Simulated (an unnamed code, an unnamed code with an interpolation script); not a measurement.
**From a coarse GW mesh to bands everywhere: CaSnO3 (R-3)**

G0W0 gives levels on a mesh alone; what do the bands of CaSnO3 (R-3) look like between the points?

Calculated with the unnamed code; LDA, Wannier functions and G0W0, plane waves, PAW.

**1. The starting structure**

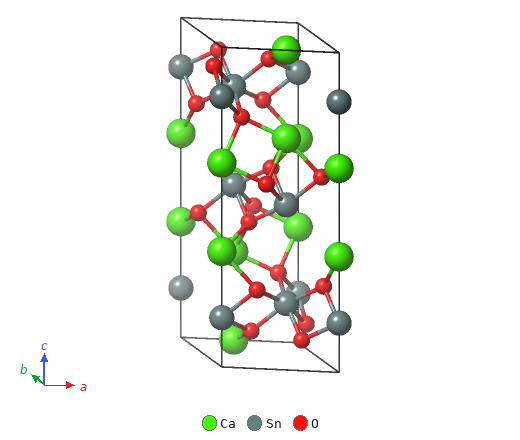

The starting structure, seen slightly off an axis (calcium green, tin teal, oxygen red). This picture shows the conventional cell, with its axes. Bonds to atoms that aren't drawn are left out. Some periodic images of atoms are drawn too.

Geometry: measured cell, ions relaxed with LDA. The runs that relaxed it are not among those shown.

**2. LDA bands**

Levels along a band path, at the cheap level, show where the edges lie and whether the meshes to come will hold them.

This step: DFT, LDA, plane waves, PAW; PAW set soft_1.

Contents of input.yaml:

```yaml
crystal:
  lattice:
    - [2.7435189152, 1.5839713842, 5.0955018022]
    - [-2.7435189152, 1.5839713842, 5.0955018022]
    - [0.0, -3.1679427685, 5.0955018022]
  atoms:
    - { symbol: Ca, position: [0.6381912093, 0.6381912093, 0.6381912093] }
    - { symbol: Ca, position: [0.3618087907, 0.3618087907, 0.3618087907] }
    - { symbol: Sn, position: [0.8458501568, 0.8458501568, 0.8458501568] }
    - { symbol: Sn, position: [0.1541498432, 0.1541498432, 0.1541498432] }
    - { symbol: O, position: [0.7911651827, 0.0356002882, 0.4445919587] }
    - { symbol: O, position: [0.0356002882, 0.4445919587, 0.7911651827] }
    - { symbol: O, position: [0.4445919587, 0.7911651827, 0.0356002882] }
    - { symbol: O, position: [0.2088348173, 0.9643997118, 0.5554080413] }
    - { symbol: O, position: [0.9643997118, 0.5554080413, 0.2088348173] }
    - { symbol: O, position: [0.5554080413, 0.2088348173, 0.9643997118] }
kpoints:
  mp_grid: { grid: [4, 4, 4] }
  band_path:
    path:
      - [[0.0, 0.0, 0.0], [-0.5, -0.5, -0.5], [-0.5, -0.23108797, -0.76891203]]
      - [[-0.23108797, 0.23108797, -0.5], [0.0, 0.0, -0.5], [0.0, 0.0, 0.0], [0.0, 0.36554398, -0.36554398]]
      - [[-0.36554398, 0.0, -0.63445602], [-0.5, 0.0, -0.5], [0.0, 0.0, 0.0]]
    npoints: 10
hamiltonian:
  xc: lda
  pseudopotentials: { kind: paw, paw: { folder: soft_1 }, xc_functional: pbe }
scf:
  occupations: { method: fermi_dirac, width: 0.02 }
  n_extra_bands: 70
output:
  eigenvalues: true
  fatbands: true
  write_density: true
  write_potential: true
  elf: true
  volumetric_format: npy
```

Run with:

```
$ dft run input.yaml --threads 3 --pin off --max-ram 92160MiB --backend cuda --events-out ev --progress --plain --runs-dir out --devices 1 --max-vram 13GiB
```

Numbers of over 12 decimals in the logs are rounded to 6 here.

The log of the run:

```text
scf.n_extra_bands = 70 over 42 filled bands (N_el = 84.0): the run solves 112 bands
GPUs: using 1 of 1 available (devices: 1).
Engine: dft, x86_64-unknown-linux-gnu
Pseudopotentials: kind: paw
Pseudopotential: Ca, paw, valence charge 10, recommended cutoff 420 eV (normal), soft_1/Ca.paw
Pseudopotential: Sn, paw, valence charge 14, recommended cutoff 420 eV (normal), soft_1/Sn.paw
Pseudopotential: O, paw, valence charge 6, recommended cutoff 420 eV (normal), soft_1/O.paw
Functional definition: SPW92
  exchange = slater_x
  correlation = pw_c
device memory: the entry about to start is reckoned to put 5.9 GiB on a device that reports 40.6 GiB free (of which the cap on the GPU budget leaves the run 13.0 GiB)
GPU FFT provider: cuFFT
GPU libraries: cuBLAS 13.8.2, cuFFT 12.4.0, cuSOLVER 12.3.4
Crystal: 10 atoms, lattice volume = 132.860 Å³
Basis set: ecut = 420 eV, 2579 PW (Γ)
Bands: 112, of which v1, the nominal top of the filled ones, is band 42 counted from 1 (41 counted from 0)
Symmetry: 6 space group operations
Space group: R-3 (ITA 148), of the structure as read, at distance tolerance 5.1e-5 Å
k-points: 14 of 64
Non-local potential: Ca, projectors of the file, l = 0: 3, l = 1: 2, l = 2: 2
Non-local potential: Sn, projectors of the file, l = 0: 2, l = 1: 2, l = 2: 2, l = 3: 1
Non-local potential: O, projectors of the file, l = 0: 2, l = 1: 2, l = 2: 1
PAW form: soft (Blöchl's): semilocal exchange-correlation on the pseudo side does not see the compensation charge
PAW frozen core: Ca, regenerated for the run's functional, and the local potential with it (the file was generated under x = pbe(κ = 0.804, μ = 0.219515), c = pbe(β = 0.066725))
PAW frozen core: Sn, regenerated for the run's functional, and the local potential with it (the file was generated under x = pbe(κ = 0.804, μ = 0.219515), c = pbe(β = 0.066725))
PAW frozen core: O, regenerated for the run's functional, and the local potential with it (the file was generated under x = pbe(κ = 0.804, μ = 0.219515), c = pbe(β = 0.066725))
PAW one-centre angular grid: Ca, 110 points (default); XC on 64 Gauss nodes
PAW one-centre angular grid: Sn, 590 points (default); XC on 64 Gauss nodes
PAW one-centre angular grid: O, 110 points (default); XC on 64 Gauss nodes
Initial density: superposition of atomic densities (chi_scale 0.1, normalization cell, long waves kept (reshape's long-wave potential 0.04 eV rms))
Initial wavefunctions: pseudopotential atomic-orbital guess
GPU buffer pool allocated for 91125 grid points (all kernels)
GPU transforms: local potential and band sums: pruned to the plane-wave sphere, on 45×45×45
Functional: x = slater, c = lda
SCF iter   1: F=—  HF=-18649.006080 eV  |F-HF|=—  |Δ(HF+E_count)|=         —  Δρ=7.24e-2  dr2=1.34e1  ethr=3.10e-3  ⟨swp⟩=6.1  Hψ=8126  notcnv=0  defer=537
preconditioner: auto → Resta (q_TF=auto, 2.528 Å⁻¹)  ε∞=1.9  [insulator: Δε(μ)=3.221 eV  Ē_g=29.953 eV  σ=0.020 eV  W_gap=1.00  n_scr=34 (ndim 8)  ℏωp=28.8 eV  f_vac=0.000  D(μ)=0.00/eV (n_scr^D=0)  ε∞_Penn≈1.9]
SCF iter   2: F=—  HF=-18644.841719 eV  |F-HF|=—  |Δ(HF+E_count)|=    4.16e0  Δρ=2.80e-2  dr2=1.25e0  ethr=3.10e-3  ⟨swp⟩=2.0  Hψ=2482  notcnv=0  defer=892
SCF iter   3: F=—  HF=-18644.518445 eV  |F-HF|=—  |Δ(HF+E_count)|=   3.23e-1  Δρ=1.06e-2  dr2=1.52e-1  ethr=1.49e-3  ⟨swp⟩=3.1  Hψ=1043  notcnv=0  defer=892
SCF iter   4: F=—  HF=-18644.491757 eV  |F-HF|=—  |Δ(HF+E_count)|=   2.67e-2  Δρ=1.21e-3  dr2=3.60e-3  ethr=1.81e-4  ⟨swp⟩=2.1  Hψ=1894  notcnv=0  defer=893
SCF iter   5: F=—  HF=-18644.491260 eV  |F-HF|=—  |Δ(HF+E_count)|=   4.97e-4  Δρ=3.65e-4  dr2=2.00e-4  ethr=4.29e-6  ⟨swp⟩=2.0  Hψ=1266  notcnv=0  defer=893
SCF iter   6: F=—  HF=-18644.491103 eV  |F-HF|=—  |Δ(HF+E_count)|=   1.57e-4  Δρ=7.92e-5  dr2=5.33e-6  ethr=2.38e-7  ⟨swp⟩=2.0  Hψ=1233  notcnv=0  defer=893
SCF iter   7: F=—  HF=-18644.491279 eV  |F-HF|=—  |Δ(HF+E_count)|=   1.75e-4  Δρ=1.12e-5  dr2=1.47e-7  ethr=6.34e-9  ⟨swp⟩=2.0  Hψ=1179  notcnv=0  defer=893
SCF iter   8: F=-18644.491279 eV  HF=-18644.491279 eV  |F-HF|=6.51e-10  |Δ(HF+E_count)|=   4.18e-8  Δρ=2.47e-6  dr2=8.61e-9  ethr=1.19e-10  ⟨swp⟩=12.5  Hψ=10829  notcnv=0
SCF 1 converged in 8 iterations: F = -18644.491279 eV  dr2 = 8.61e-9
[...]
device memory: the entry about to start is reckoned to put 4.3 GiB on a device that reports 39.6 GiB free (of which the cap on the GPU budget leaves the run 13.0 GiB)
NSCF: frozen V_eff on 73 k-points
SCF converged after 8 iterations
Free energy (F): -18644.491279 eV
Harris-Foulkes:  -18644.491279 eV  (|F-HF|=6.51e-10)
Internal energy: -18644.491279 eV  (E = F + TS)
E sigma→0 (E₀):  -18644.491279 eV
Fermi energy:    8.836238 eV
--- Per-component energies (eV) ---
  E_band       = -392.868146
  E_kinetic    = 1861.168952
  E_local      = -5495.311051  (includes V_loc(G=0)·N_el)
  E_nonlocal   = 813.002315
  E_hartree    = 2263.625275
  E_xc         = -926.696214
  E_vxc        = -1024.547465  (∫ρ·V_xc dr)
  E_paw        = -11014.966932  (= ΣΔE_a)
  E_vpaw       = -1074.435749  (= ΣTr[D̂ρ^β])
  E_aug_tail   = 0.005358  (compensation charges beyond the density's cutoff)
  E_ewald      = -6147.316623
  E_core_change = 1.997643  (= ΣΔE_core)
  E_smearing   = -0.000000  (= −TS)
  E_closure    = -0.000000  (closes the sum)
  Σ components = -18644.491279   (vs F -18644.491279, Δ=0.00e0)
--- Band table (eV; the first three rows and the last of 14) ---
  k-point 0: bands = [... 38 lower, 6.9363, 6.9363, 6.9760, 6.9760, 10.3574, 13.5355, 14.0236, 14.3402, ... 66 higher]
  k-point 1: bands = [... 38 lower, 6.8695, 6.9939, 7.0152, 7.1480, 11.3088, 13.3185, 13.7896, 14.0801, ... 66 higher]
  k-point 2: bands = [... 38 lower, 6.9702, 7.0024, 7.0159, 7.1436, 12.3785, 12.8986, 13.8727, 14.0196, ... 66 higher]
  k-point 13: bands = [... 38 lower, 6.9896, 6.9896, 7.1714, 7.1714, 11.7125, 13.3096, 13.8855, 14.5465, ... 66 higher]
```

It took 17 s on 1 × NVIDIA H100 80GB HBM3 (shared by 6 runs) with 3 threads of AMD EPYC 7R13 (Zen 3), shared host; peak memory 1 GiB; 32 s of CPU time.

In the SCF lines HF is the Harris–Foulkes energy and dr2 the Hartree energy of the density residual, in eV; the loop may stop once dr2 is under the threshold and the program's other checks hold. Hψ counts applications of the Hamiltonian.

Numbers from this step:

- filled bands: 42
- gap: 3.084 eV
- valence top at: k = (-0.300, 0.000, -0.300)
- conduction bottom at: Γ
- least direct gap: 3.381 eV

The gap is indirect, with the least direct gap 0.30 eV higher.

Electronic bands along the path, in eV, zero at the top of the highest nominally filled band:

| point | band 39 | band 40 | band 41 | band 42 | band 43 | band 44 | band 45 | band 46 |
| --- | --- | --- | --- | --- | --- | --- | --- | --- |
| Γ | -0.34 | -0.34 | -0.30 | -0.30 | 3.08 | 6.26 | 6.75 | 7.07 |
| T | -0.28 | -0.28 | -0.10 | -0.10 | 4.44 | 6.04 | 6.61 | 7.27 |
| H2 | -0.36 | -0.32 | -0.26 | -0.11 | 5.18 | 5.49 | 6.41 | 6.70 |
| jump to H0 | -0.36 | -0.32 | -0.26 | -0.11 | 5.18 | 5.49 | 6.41 | 6.70 |
| L | -0.30 | -0.27 | -0.26 | -0.13 | 5.10 | 5.62 | 6.60 | 6.75 |
| Γ | -0.34 | -0.34 | -0.30 | -0.30 | 3.08 | 6.26 | 6.75 | 7.07 |
| S0 | -0.36 | -0.26 | -0.22 | -0.14 | 5.25 | 5.40 | 6.28 | 6.71 |
| jump to S2 | -0.36 | -0.26 | -0.22 | -0.14 | 5.25 | 5.40 | 6.28 | 6.71 |
| F | -0.50 | -0.45 | -0.21 | -0.21 | 4.97 | 5.56 | 6.31 | 6.80 |
| Γ | -0.34 | -0.34 | -0.30 | -0.30 | 3.08 | 6.26 | 6.75 | 7.07 |

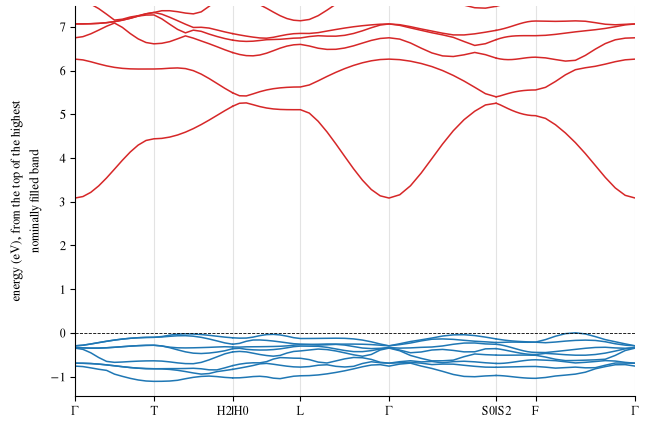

Electronic bands along the path; lines of filled and empty bands in two colours.

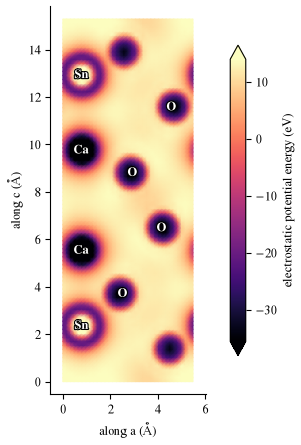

Electrostatic potential energy in the ac plane of the conventional cell at fractional y = 0.000, with atoms of Ca and Sn and O within 0.2 Å of it. With pseudopotentials it is smooth inside the atoms' cores, unlike the true potential. The map starts off the cell's origin, so that atoms lie inside it.

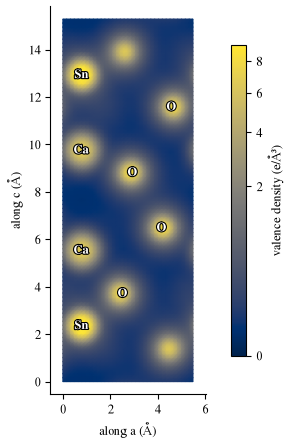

Valence density in the ac plane of the conventional cell at fractional y = 0.000, with atoms of Ca and Sn and O within 0.2 Å of it. It is the smooth field of the valence electrons, not physical close to the nuclei. The map starts off the cell's origin, so that atoms lie inside it. The colour scale is stretched toward low values.

**3. Wannier functions (O:2p Sn:5s Sn:5p) on 8×8×8**

Localised functions give a small Hamiltonian that interpolates between mesh points at no cost.

This step: maximally localised Wannier functions, LDA, plane waves, PAW; PAW set soft_1.

input.yaml, the sections that differ from step 2:

```yaml
kpoints:
  mp_grid: { grid: [4, 4, 4] }
scf:
  occupations: { method: fixed }
  n_extra_bands: 70
output:
  wannier:
    kmesh: [8, 8, 8]
    projections:
      - { species: O, l: p, shell: 2 }
      - { species: Sn, l: s, shell: 5 }
      - { species: Sn, l: p, shell: 5 }
    minimise: true
    write_hr: true
    seedname: w
    conv_tol: 1.0e-06
    max_iter: 20000
    stability_check: false
    disentanglement:
      window: [0.55, 19.73]
      frozen_window: [0.55, 13.36]
      conv_tol: 1.0e-08
# crystal, hamiltonian: as in step 2
```

The log of the run:

```text
[...]
GPUs: using 1 of 1 available (devices: 1).
[...]
GPU FFT provider: cuFFT
GPU libraries: cuBLAS 13.8.2, cuFFT 12.4.0, cuSOLVER 12.3.4
Crystal: 10 atoms, lattice volume = 132.860 Å³
Basis set: ecut = 420 eV, 2579 PW (Γ)
Bands: 112, of which v1, the nominal top of the filled ones, is band 42 counted from 1 (41 counted from 0)
Symmetry: 6 space group operations
[...]
k-points: 14 of 64
[...]
GPU buffer pool allocated for 91125 grid points (all kernels)
[...]
SCF iter   1: F=—  HF=-18649.005470 eV  |F-HF|=—  |Δ(HF+E_count)|=         —  Δρ=7.27e-2  dr2=1.36e1  ethr=3.10e-3  ⟨swp⟩=5.3  Hψ=5859  notcnv=0  defer=937
[...]
SCF iter   8: F=-18644.491279 eV  HF=-18644.491279 eV  |F-HF|=3.65e-9  |Δ(HF+E_count)|=   2.70e-8  Δρ=5.23e-6  dr2=4.93e-8  ethr=1.19e-10  ⟨swp⟩=13.4  Hψ=12791  notcnv=0
SCF 1 converged in 8 iterations: F = -18644.491279 eV  dr2 = 4.93e-8
[...]
NSCF: frozen V_eff on 14 k-points
the band table was solved once the SCF had ended and its energy, with any forces and stress, was formed, with the checks that follow a solve (6032 applications of the Hamiltonian). They found nothing against the state; the energy, forces and stress were not computed again (output.eigenvalues in the input reference)
[...]
the Wannier pass solved 92 of the 512 points of its mesh, and has the states at the others by symmetry: states obtained by the crystal's operations at points that were solved too leave a residual of 3.54e-13 eV (read by the count's bands and the next), within 1.67e-5 eV
SCF converged after 8 iterations
Free energy (F): -18644.491279 eV
[...]
Internal energy: -18644.491279 eV  (E = F + TS)
E sigma→0 (E₀):  -18644.491279 eV
Fermi energy:    7.252064 eV
[...]
--- Band table (eV; the first three rows and the last of 14) ---
  k-point 0: bands = [... 38 lower, 6.9363, 6.9363, 6.9760, 6.9760, 10.3574, 13.5356, 14.0236, 14.3402, ... 66 higher]
  k-point 1: bands = [... 38 lower, 6.8695, 6.9939, 7.0152, 7.1480, 11.3088, 13.3186, 13.7895, 14.0801, ... 66 higher]
  k-point 2: bands = [... 38 lower, 6.9702, 7.0024, 7.0159, 7.1436, 12.3785, 12.8986, 13.8726, 14.0195, ... 66 higher]
  k-point 13: bands = [... 38 lower, 6.9896, 6.9896, 7.1714, 7.1714, 11.7125, 13.3096, 13.8855, 14.5464, ... 66 higher]
Wannier search: line search 1 of at most 20000: gauge-dependent spread (as the search counts it) 9.0406716 Å², largest recent change 6.5e-1 Å² against conv_tol 1.0e-6 Å², 0 stops escaped
[...]
```

Elapsed: 3.1 min, on 1 × NVIDIA H100 80GB HBM3 (shared by 6 runs) with 3 threads; peak memory 1.9 GiB; 3.4 min of CPU time.

Numbers from this step:

| Quantity | Value |
| --- | --- |
| gauge-invariant spread | 43.75 Å² |
| diagonal spread | 0.06828 Å² |
| off-diagonal spread | 3.656 Å² |
| total spread | 47.47 Å² |
| least projectability | 0.3869 |
| localisation steps | 7040 |
| disentanglement steps | 377 |
| r.m.s. interpolation error | 4.44e-4 eV |
| r.m.s. error near the gap | 5.09e-4 eV |

Near the gap the model misses directly solved bands by 0.5 meV r.m.s. and by 9 meV at most in the window tested. This tests the starting bands, not the corrections carried with them.

Wannier functions, by row:

| function | x (Å) | y (Å) | z (Å) | spread (Å²) | nearest atom | distance (Å) |
| --- | --- | --- | --- | --- | --- | --- |
| 1 | 2.109 | -0.159 | 6.369 | 1.038 | O5 | 0.13 |
| 2 | 1.948 | -0.105 | 6.441 | 1.029 | O5 | 0.131 |
| 3 | 2.072 | -0.121 | 6.489 | 1.243 | O5 | 0.024 |
| 4 | -1.187 | -1.747 | 6.367 | 1.029 | O6 | 0.129 |
| 5 | -1.143 | -1.734 | 6.488 | 1.253 | O6 | 0.026 |
| 6 | -1.067 | -1.634 | 6.444 | 1.028 | O6 | 0.129 |
| 7 | -0.913 | 1.91 | 6.371 | 1.055 | O7 | 0.131 |
| 8 | -0.933 | 1.853 | 6.489 | 1.227 | O7 | 0.022 |
| 9 | -0.886 | 1.738 | 6.439 | 1.027 | O7 | 0.131 |
| 10 | -2.109 | 0.159 | 8.917 | 1.038 | O8 | 0.13 |
| 11 | -1.948 | 0.105 | 8.846 | 1.029 | O8 | 0.131 |
| 12 | -2.072 | 0.121 | 8.798 | 1.243 | O8 | 0.024 |
| 13 | 1.187 | 1.747 | 8.92 | 1.029 | O9 | 0.129 |
| 14 | 1.143 | 1.734 | 8.798 | 1.253 | O9 | 0.026 |
| 15 | 1.067 | 1.634 | 8.843 | 1.028 | O9 | 0.129 |
| 16 | 0.913 | -1.91 | 8.916 | 1.055 | O10 | 0.131 |
| 17 | 0.933 | -1.853 | 8.798 | 1.227 | O10 | 0.022 |
| 18 | 0.886 | -1.738 | 8.847 | 1.027 | O10 | 0.131 |
| 19 | -0.621 | 0.499 | 12.97 | 3.299 | Sn3 | 0.798 |
| 20 | 0.621 | -0.499 | 2.312 | 3.299 | Sn4 | 0.798 |
| 21 | 0 | 0 | 13.79 | 3.912 | Sn3 | 0.862 |
| 22 | 0.743 | 0.288 | 12.97 | 3.299 | Sn3 | 0.798 |
| 23 | -0.122 | -0.787 | 12.97 | 3.299 | Sn3 | 0.798 |
| 24 | 0 | 0 | 1.495 | 3.912 | Sn4 | 0.862 |
| 25 | -0.743 | -0.288 | 2.312 | 3.299 | Sn4 | 0.798 |
| 26 | 0.122 | 0.787 | 2.312 | 3.299 | Sn4 | 0.798 |

Frozen up to 6.08 eV; above it the model need not follow the bands. Electronic bands along the path, in eV, zero at the valence-band top:

| point | band 39 | band 40 | band 41 | band 42 | band 43 | band 44 | band 45 | band 46 |
| --- | --- | --- | --- | --- | --- | --- | --- | --- |
| Γ | -0.34 | -0.34 | -0.30 | -0.30 | 3.08 | 6.26 | 7.73 | 9.99 |
| T | -0.28 | -0.28 | -0.10 | -0.10 | 4.44 | 6.04 | 6.71 | 9.62 |
| H2 | -0.36 | -0.32 | -0.26 | -0.11 | 5.18 | 5.49 | 7.60 | 8.20 |
| jump to H0 | -0.36 | -0.32 | -0.26 | -0.11 | 5.18 | 5.49 | 7.60 | 8.20 |
| L | -0.30 | -0.27 | -0.26 | -0.13 | 5.10 | 5.62 | 7.78 | 8.14 |
| Γ | -0.34 | -0.34 | -0.30 | -0.30 | 3.08 | 6.26 | 7.73 | 9.99 |
| S0 | -0.36 | -0.26 | -0.22 | -0.14 | 5.25 | 5.40 | 7.69 | 8.06 |
| jump to S2 | -0.36 | -0.26 | -0.22 | -0.14 | 5.25 | 5.40 | 7.69 | 8.06 |
| F | -0.50 | -0.45 | -0.21 | -0.21 | 4.97 | 5.56 | 7.84 | 8.36 |
| Γ | -0.34 | -0.34 | -0.30 | -0.30 | 3.08 | 6.26 | 7.73 | 9.99 |

The same for Kohn-Sham, solved directly:

(Unchanged from step 2.)

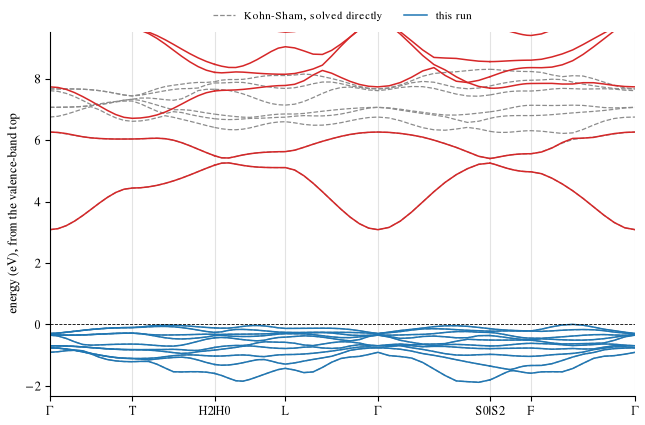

Electronic bands along the path; lines of filled and empty bands in two colours; dashed: Kohn-Sham, solved directly.

[end of part 1 of 2]

[Paths, hosts, dates, memory and timing lines, banners, echoed tables and standing remarks are left out of the program output.]

[Logs are printed without paths, hosts, clocks, repeated set-up lines and the standing remarks that a program may print on its own settings, such as how far it seeks lower states.]

[Runs of the session that timed out or met a known fault of the program may be left out.]

[Hosts, paths, dates, database ids (printed as entryN), source tags and the programs' standing remarks are cut or masked in the printed files.]
